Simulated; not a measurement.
# Band structure of CsPbBr₃

CsPbBr₃ in the cubic space group Pm3̄m, a = 5.870 Å. The bands below were taken from a PBE calculation by the program (a plane-wave cutoff of 420 eV and 4 × 4 × 4 k-points). Dots are the computed points. Zero is the top of the valence band.

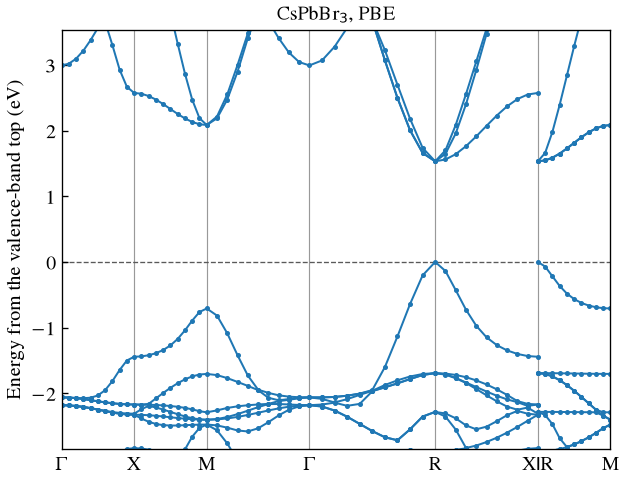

Both band edges lie at R on this path. The smallest gap on the path, 1.53 eV, is a vertical one to within 0.01 eV. Gaps from PBE tend to fall short of measured ones, often by a third or more. No spin–orbit coupling is included, which for Pb changes the bands noticeably.

Cost of the run (SCF and bands, PBE, CsPbBr3, 5 atoms, k-mesh 4×4×4, cutoff 420 eV): 5.4 s of wall time on 1 × NVIDIA H100 80GB HBM3 (shared by up to 6 runs) with 2 threads of AMD EPYC 7R13 (Zen 3), shared host.
